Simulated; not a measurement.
# Charge state +2 of vanadium_Li1 in Li3VO4 (Pmn2_1), part 2 of 2

Wanted: the geometry of vanadium_Li1 at charge +2 in Li3VO4 (Pmn2_1), and the states that it brings. We take a cell of 64 host atoms with 1 Li taken out and 1 V put in.

Plane-wave PAW DFT, PBEsol; relaxation and single points of a defect supercell at fixed charge in a uniform background.

So far: The structure; Relaxing the atoms, PBEsol.

### Step 3. Single point

Level of this step: plane-wave PAW DFT, PBEsol; single point of a charged defect supercell on the structure relaxed with PBEsol.

Defect states can disperse in a cell of this size, so the energy is taken again at a 2×2×2 shifted mesh, on the relaxed structure. This run also reports how far each state near the gap is spread.

The sampling is now a 2×2×2 shifted mesh.

File qp2.point/input.yaml:

```yaml
crystal:
  checkpoint: "../qp2.relax.run"
  host: checkpoint
total_charge: 2
basis:
  ecutwfc: 420
  xc_grid: 2
hamiltonian:
  xc: pbesol
kpoints:
  mp_grid: { grid: [2, 2, 2], shift: [0.5, 0.5, 0.5] }
scf:
  occupations: { method: fermi_dirac, width: 0.01 }
  max_iter: 100
output:
  forces: true
  eigenvalues: true
  charged_corrections:
    epsilon: [3.25, 3.13, 3.33]
    static_epsilon: [6.65, 6.29, 7.7]
    defect_position: [0.421034, 0.628834, 0.539689]
  eigenstates: { localisation: true }
  populations: true
checkpoint:
  read: "../qp2.relax.run"
  write: "../qp2.point.run"
  compress: false
  write_wavefunctions: false
  write_every: 100000
```

On the command line:

```
dft run input.yaml --threads 4 --pin off --max-ram 7536MiB --backend cpu --events-out ev --progress --plain --runs-dir out
```

Numbers of over 12 decimals in the logs are rounded to 6 here.

Log:

```text
[...]
crystal.checkpoint: the structure is that of <dir>, a `relax` run, at its step 14: its result, under pbesol at a charge of 2 e; 64 atoms read, 0 with a starting moment; crystal.structure_sha256 for this input is
[...]
Crystal: 64 atoms, lattice volume = 670.475 Å³
Basis set: ecut = 420 eV, 13091 PW (Γ), exchange–correlation on 144×144×144 points (8 copies of the dense FFT grid, shifted against one another)
Bands: 252, of which v1, the nominal top of the filled ones, is band 188 counted from 1 (187 counted from 0)
Symmetry: 1 space group operations
[...]
k-points: 4 of 8 (time reversal used)
[...]
Stability of the state it starts from, as read at its close in the unpolarized treatment: not read negative (Ritz values of 1 − χ₀K, real part plus size of imaginary part, from 1.0 to 1.1, by its mixing steps under no symmetry)
[...]
iter 1 solved again at ethr=3.27e-7 eV; its pass at ethr=3.10e-3 eV (dr2=1.23e-3 eV) is discarded
[...]
SCF iter   9: F=-48666.142118 eV  HF=-48666.142118 eV  |F-HF|=2.16e-9  |Δ(HF+E_count)|=   1.88e-9  Δρ=1.54e-6  dr2=1.83e-8  ethr=2.66e-11  ⟨swp⟩=3.5  Hψ=2509  notcnv=0
SCF 1 converged in 9 iterations: F = -48666.142118 eV  dr2 = 1.83e-8
[...]
SCF converged after 9 iterations
Free energy (F): -48666.142118 eV
[...]
Internal energy: -48666.142044 eV  (E = F + TS)
E sigma→0 (E₀):  -48666.142081 eV
Entropy (-TS):   -0.000074 eV (-0.001 meV/atom)
Fermi energy:    6.047199 eV
[...]
--- Forces (eV/Å), atoms counted from 1 ---
  atom   1  Li     0.00334118    -0.00266688     0.00154949
  atom   2  Li     0.00498310     0.00241963     0.00004859
  [... 7 atoms left out ...]
  atom  10  V      0.02056543    -0.00574371    -0.04413335
  [... 2 atoms left out ...]
  atom  13  Li    -0.00447253    -0.00014999     0.00256251
  [... 3 atoms left out ...]
  atom  17  Li     0.00059856    -0.00222075    -0.00247725
  [... 8 atoms left out ...]
  atom  26  V      0.01271882    -0.01411909    -0.05002698
  atom  27  V      0.00951329    -0.00154786    -0.06552217
  [... 10 atoms left out ...]
  atom  38  O      0.01444733    -0.00743658     0.05040769
  [... 2 atoms left out ...]
  atom  41  O     -0.02433635     0.01253507    -0.01120190
  [... 2 atoms left out ...]
  atom  44  O      0.01412604    -0.01183566     0.03297345
  [... 7 atoms left out ...]
  atom  52  O     -0.00070921     0.00101649     0.00890796
  [... 1 atom left out ...]
  atom  54  O     -0.00218294     0.00274990     0.00137448
  [... 10 atoms left out ...]
  max |Σ_I F_I| component: 3.34e-6 eV/Å
[...]
F Makov-Payne    = n/a  (the rows are of the electrons' constant alone; dft place-levels tells what screens the charge)
[...]
--- Band table (eV) ---
[...]
[... further k-points left out ...]
--- Löwdin populations: 64 sites ---
  site symbol       q [e]
     0     Li      2.2556
     1     Li      2.2556
  [... 7 atoms left out ...]
     9      V     11.7617
  [... 2 atoms left out ...]
    12     Li      2.2593
  [... 3 atoms left out ...]
    16     Li      2.2563
  [... 8 atoms left out ...]
    25      V     11.6475
    26      V     11.7559
  [... 10 atoms left out ...]
    37      O      6.7014
  [... 2 atoms left out ...]
    40      O      6.7665
  [... 2 atoms left out ...]
    43      O      6.7875
  [... 7 atoms left out ...]
    51      O      6.7122
  [... 1 atom left out ...]
    53      O      6.6784
  [... 10 atoms left out ...]
  spilling = 0.005674 (of n_electrons = 376.000000)
```

Elapsed: 43 s, on 4 threads of Arm Neoverse V2, shared host; peak memory 3.3 GiB; 2.8 min of CPU time.

The column dr2 measures how far the density is from self-consistency, as an energy; F and HF (Harris–Foulkes) agree once it is small.

Under PBEsol at a 2×2×2 shifted mesh the largest force component on this structure is 0.07 eV/Å.

States next to the filling edge at the first k-point, on the run's own zero (eigenstates.tsv). The participation number counts the atoms that a state is spread over, of 64; bands count from 0.

```tsv
spin	band	energy (eV)	occupation	participation	largest share on	share
both	182	3.329	2.00	22.1	O42	0.11
both	183	3.395	2.00	17.5	O46	0.10
both	184	3.398	2.00	18.7	O58	0.09
both	185	3.419	2.00	16.3	O43	0.14
both	186	3.435	2.00	17.8	O42	0.10
both	187	5.962	2.00	3.5	V10	0.47
both	188	6.137	0.00	2.4	V10	0.64
both	189	6.677	0.00	5.0	V10	0.36
both	190	6.742	0.00	4.9	V30	0.32
both	191	7.175	0.00	4.4	V30	0.40
both	192	7.233	0.00	3.9	V32	0.48
```

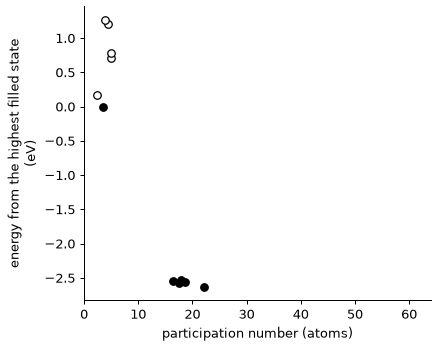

States next to the filling edge at the first k-point: energy against spread. Filled marks are occupied, open marks empty.

Under PBEsol at the first k-point of a 2×2×2 shifted mesh, the highest filled state is spread over 3 of 64 atoms, and the lowest empty one, 0.17 eV above it, is spread over 2 of 64 atoms.

Löwdin populations of the atoms near the centre, and their excess over far atoms of the same element, which can also hold differences between inequivalent host sites (the log counts sites from 0):

```tsv
atom	distance from the centre (Å)	electrons	excess
V10	0.52	11.762	0.102
O41	1.58	6.767	-0.033
O54	1.83	6.678	-0.121
O52	1.85	6.712	-0.087
O38	1.96	6.701	-0.098
O44	2.50	6.788	-0.012
V27	2.94	11.756	0.096
V26	2.98	11.648	-0.012
```

### Step 4. Outcome

* charge: +2
* total moment: none, the run has no spin polarisation
* energy over the lowest state of this charge, uncorrected: 0.44 eV
* energy gained in the first finished relaxation of this state as set up: 3.12 eV, from the randomly displaced start
* largest displacement from the ideal sites: 0.52 Å
* neighbours of V10: O 1.79, O 1.83, O 1.84, O 1.98, O 2.09, V 2.51 Å
* move of V10 off its site: 0.52 Å
* highest filled state at the first k-point: spread over 3 of 64 atoms
* lowest empty state at the first k-point: 0.17 eV above it, spread over 2 of 64 atoms

At charge +2 the cell relaxes by 3.12 eV from its start (a figure that depends in part on that start) in its first finished relaxation; after the last one (PBEsol) atoms stand up to 0.52 Å from the ideal sites; at the first k-point the highest filled state is spread over 3 of 64 atoms and the lowest empty one lies 0.17 eV above it. Another run of this charge, with another spin or start, lies 0.44 eV lower under PBEsol at a 2×2×2 shifted mesh, so this is not the ground state. The energy fell by 3.125 eV from the randomly displaced start; against the sites as typed, V10 ends farthest off, by 0.52 Å, once the mean shift is taken out. Limits: PBEsol makes the gap too small and tends to spread out bound carriers.

[Logs are printed without paths, hosts, clocks, repeated set-up lines and the standing remarks that a program may print on its own settings, such as how far it seeks lower states.]

[Hosts, paths, dates, database ids (printed as entryN), source tags and the programs' standing remarks are cut or masked in the printed files.]

[A defect's name tells the site on which it was built; relaxed atoms can leave that site.]

[For some hosts the program warned that the k-mesh of the response run may be too coarse for force constants and the static dielectric constant; such warnings are not shown here.]
